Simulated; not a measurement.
Single-point calculation of NbC

System: NbC (Fm-3m, 2 atoms in the cell).
Method: DFT PBE, scalar-relativistic, plane waves, PAW, no spin polarisation.

The structure derives from an entry of the Crystallography Open Database. Figures and captions count atoms from 1; the log counts them from 0 in places.

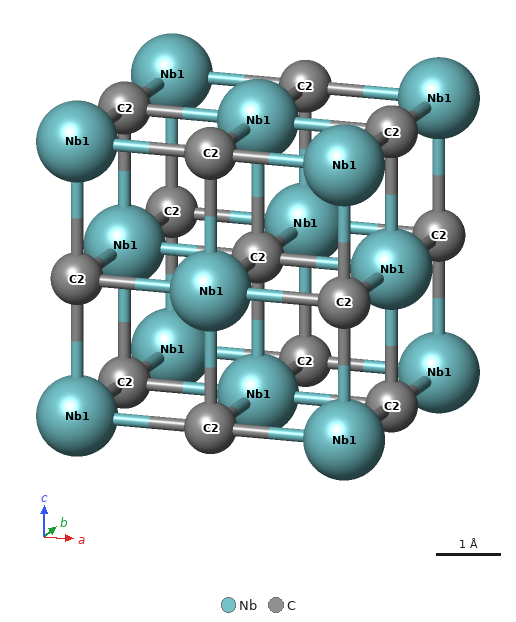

Figure 1. The input geometry (ball-and-stick view of the cell 4 times as large as that of the calculation, set on its symmetry axes, seen slightly off an axis; atoms are numbered from 1 in the order of the input). Near neighbours in the crystal (not all of them lie inside the picture): Nb has 6 C at 2.23 Å; C has 6 Nb at 2.23 Å.

### Input file
```yaml
crystal:
  lattice:
    - [0.0, 2.23455, 2.23455]
    - [2.23455, 0.0, 2.23455]
    - [2.23455, 2.23455, 0.0]
  atoms:
    - { symbol: Nb, position: [0.0, 0.0, 0.0] }
    - { symbol: C, position: [0.5, 0.5, 0.5] }
basis:
  ecutwfc: 420
  ecutrho_ratio: 4
kpoints:
  mp_grid: { grid: [8, 8, 8] }
hamiltonian:
  xc: pbe
scf:
  occupations: { method: gaussian, width: 0.05 }
output:
  forces: true
  stress: true
  eigenvalues: true
```

Launched with:
```bash
dft run input.yaml --threads 1 --pin off --max-ram 2560MiB --backend cpu --events-out ev --progress --plain --runs-dir out
```

### What the program printed
```
Engine: dft, x86_64-unknown-linux-gnu
Pseudopotentials: kind: paw
Pseudopotential: Nb, paw, valence charge 13, recommended cutoff 420 eV (normal), Nb.paw
Pseudopotential: C, paw, valence charge 4, recommended cutoff 420 eV (normal), C.paw
Functional definition: PBE
  parameter kappa = 0.804
  parameter beta = 0.06672455060314922
  exchange = pbe_x(kappa = kappa, mu = beta*pi^2/3)
  correlation = pbe_c(beta = beta)
Crystal: 2 atoms, lattice volume = 22.315 Å³
Basis set: ecut = 420 eV, 411 PW (Γ), exchange–correlation on 48×48×48 points (8 copies of the dense FFT grid, shifted against one another)
Bands: 13, of which v1, the nominal top of the filled ones, is band 9 counted from 1 (8 counted from 0)
Symmetry: 48 space group operations
Space group: Fm-3m (ITA 225), of the structure as read, at distance tolerance 2.8e-5 Å
k-points: 29 of 512
Non-local potential: Nb, projectors of the file, l = 0: 3, l = 1: 2, l = 2: 2, l = 3: 1
Non-local potential: C, projectors of the file, l = 0: 2, l = 1: 2, l = 2: 1
PAW form: soft (Blöchl's): semilocal exchange-correlation on the pseudo side does not see the compensation charge
PAW one-centre angular grid: Nb, 590 points (default); XC on 64 Gauss nodes
PAW one-centre angular grid: C, 110 points (default); XC on 64 Gauss nodes
Initial density: superposition of atomic densities (neutral atoms: chi_scale 0, normalization atom), corrected by the library's trained network
Initial wavefunctions: pseudopotential atomic-orbital guess
Functional: x = pbe(κ = 0.804, μ = 0.2195149727645171), c = pbe(β = 0.06672455060314922)
SCF iter   1: F=—  HF=-4804.307638 eV  |F-HF|=—  |Δ(HF+E_count)|=         —  Δρ=4.21e-3  dr2=4.88e-3  ethr=1.77e-3  ⟨swp⟩=5.1  Hψ=1963  notcnv=0
preconditioner: auto → none  [insulator: Δε(μ)=0.308 eV  Ē_g=9.403 eV  σ=0.050 eV  W_gap=0.55  n_scr=8 (ndim 8)  ℏωp=23.6 eV  f_vac=0.000  D(μ)=1.32/eV (n_scr^D=14)  ε∞_Penn≈7.3]
SCF iter   2: F=—  HF=-4804.306663 eV  |F-HF|=—  |Δ(HF+E_count)|=   9.75e-4  Δρ=1.82e-3  dr2=8.67e-4  ethr=2.87e-5  ⟨swp⟩=1.5  Hψ=651  notcnv=0
SCF iter   3: F=—  HF=-4804.306510 eV  |F-HF|=—  |Δ(HF+E_count)|=   1.53e-4  Δρ=1.45e-4  dr2=2.66e-6  ethr=5.10e-6  ⟨swp⟩=2.1  Hψ=448  notcnv=0
SCF iter   4: F=—  HF=-4804.306510 eV  |F-HF|=—  |Δ(HF+E_count)|=   1.90e-7  Δρ=3.72e-5  dr2=2.22e-7  ethr=1.57e-8  ⟨swp⟩=2.4  Hψ=597  notcnv=0
iter 5 did not close the SCF: its close was put off for the readings that it lacked (scf_convergence_deferred on its scf_iter line)
SCF iter   5: F=-4804.306510 eV  HF=-4804.306510 eV  |F-HF|=2.06e-9  |Δ(HF+E_count)|=   5.28e-8  Δρ=9.63e-6  dr2=1.02e-8  ethr=1.31e-9  ⟨swp⟩=2.9  Hψ=604  notcnv=0
SCF iter   6: F=-4804.306510 eV  HF=-4804.306510 eV  |F-HF|=4.47e-10  |Δ(HF+E_count)|=   5.92e-9  Δρ=1.91e-6  dr2=6.48e-10  ethr=5.97e-11  ⟨swp⟩=2.9  Hψ=1290  notcnv=0
SCF 1 converged in 6 iterations: F = -4804.306510 eV  dr2 = 6.48e-10
  greatest PAW one-centre occupation: 0.998 electrons in one spin orbital (limit 2), on the Nb atom at site 0 (counted from 0), in its partial waves of l = 0
```

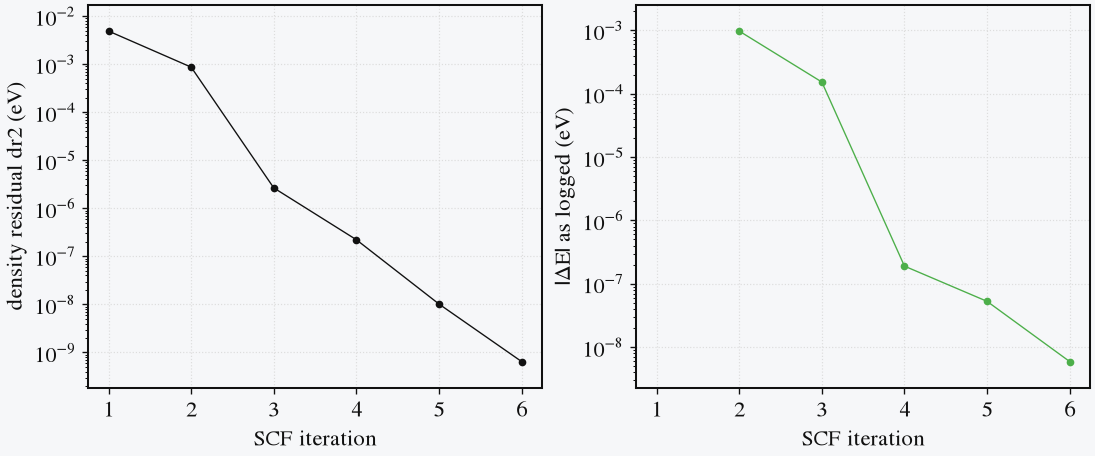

Figure 2. Convergence of the self-consistent field: density residual dr2 and size of the energy change against the SCF iteration. The residual falls at every step.

```
SCF converged after 6 iterations
Free energy (F): -4804.306510 eV
Harris-Foulkes:  -4804.306510 eV  (|F-HF|=4.47e-10)
Internal energy: -4804.304922 eV  (E = F + TS)
E sigma→0 (E₀):  -4804.305716 eV
Entropy (-TS):   -0.001589 eV (-0.794 meV/atom)
Fermi energy:    18.973720 eV
--- Per-component energies (eV) ---
  E_band       = -32.806963
  E_kinetic    = 484.740326
  E_local      = -700.324990  (includes V_loc(G=0)·N_el)
  E_nonlocal   = 143.819819
  E_hartree    = 213.117638
  E_xc         = -225.270984
  E_vxc        = -274.791857  (∫ρ·V_xc dr)
  E_paw        = -3171.337086  (= ΣΔE_a)
  E_vpaw       = -112.485635  (= ΣTr[D̂ρ^β])
  E_aug_tail   = 0.000013  (compensation charges beyond the density's cutoff)
  E_ewald      = -1549.049658
  E_smearing   = -0.001589  (= −TS)
  E_closure    = 0.000000  (closes the sum)
  Σ components = -4804.306510   (vs F -4804.306510, Δ=0.00e0)
--- Forces (eV/Å), atoms counted from 1 ---
  atom   1  Nb    -0.00000000     0.00000000    -0.00000000
  atom   2  C      0.00000000    -0.00000000    -0.00000000
  max |Σ_I F_I| component: 3.29e-30 eV/Å
--- Stress (GPa, compression-positive) ---
        3.303996       0.000000       0.000000
       -0.000000       3.303996      -0.000000
       -0.000000      -0.000000       3.303996
  P = ⅓ Tr σ = 3.3040 GPa (33.040 kbar)
--- Band table (eV; the first three rows and the last of 29) ---
  k-point 0: bands = ["-36.9315", "-12.6522", "-12.6522", "-12.6522", "5.3640", "17.4919", "17.4919", "17.4919", "18.5744", "18.5744", "18.5744", "19.1561", "19.1561"]
  k-point 1: bands = ["-36.9159", "-12.7829", "-12.6644", "-12.6644", "5.7521", "16.1387", "16.5277", "16.5277", "18.0818", "18.0818", "19.2218", "21.3861", "21.3861"]
  k-point 2: bands = ["-36.8780", "-13.0876", "-12.6935", "-12.6935", "6.7837", "14.1306", "14.9806", "14.9806", "19.0305", "19.0305", "19.9615", "24.1089", "24.1089"]
  k-point 28: bands = ["-36.7882", "-13.1684", "-13.1684", "-12.9561", "7.5043", "14.1626", "14.4210", "14.4210", "20.3378", "20.3378", "22.0443", "24.0059", "24.1936"]
```

### Key numbers

- outcome: converged
- space group (tolerance 0.01 Å): Fm-3m (225)
- electrons treated: 17
- free energy: −4804.3065 eV
- Fermi energy: 18.974 eV
- gap on the k-point mesh: none (metallic)
- pressure: 3.30 GPa
- largest force (length of the vector): under 0.001 eV/Å
- hardware: 1 thread of Intel Xeon @ 2.70GHz, 189 GiB of memory available, shared host
- wall time: 2.1 s
- peak memory: 0.29 GiB
